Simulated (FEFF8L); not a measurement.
# MnS: extended fine structure at the S K edge

Rambergite (MnS) in the hexagonal space group P6₃mc; a = 3.976 Å and c = 6.432 Å. The EXAFS of the S atoms was computed with FEFF from the structure: scattering paths within 5.5 Å, amplitude factor 1. Left: the oscillations, weighted by k². Right: the size of their Fourier transform over k from 3 to 11.5 1/Å. Ticks at the foot mark the neighbours' distances.

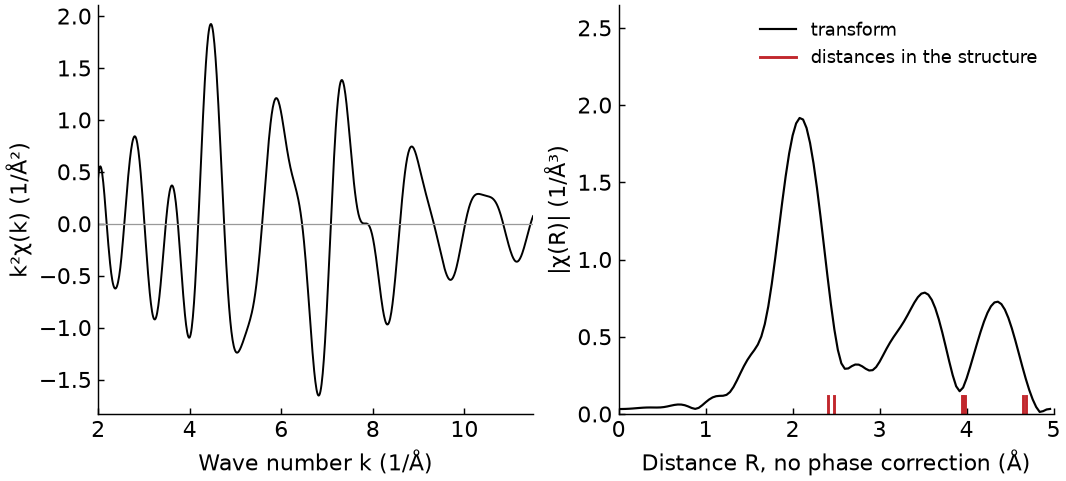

The transform's highest peak stands at 2.09 Å, 0.34 Å short of the nearest shell (three Mn at 2.41 Å and one Mn at 2.48 Å): without a phase correction peaks appear at too small a distance. Farther out follow six S at 3.95 Å, one Mn at 3.96 Å and six S at 3.98 Å. Thermal motion is put in for 300 K by a Debye model, whose Debye temperature of 410 K is assumed. One Debye temperature serves for all pairs, so stiff bonds are damped too much and soft ones too little.

The run (FEFF8L, EXAFS paths, MnS, core hole full) took 7.2 s on 1 thread of Arm Neoverse V1, shared host.
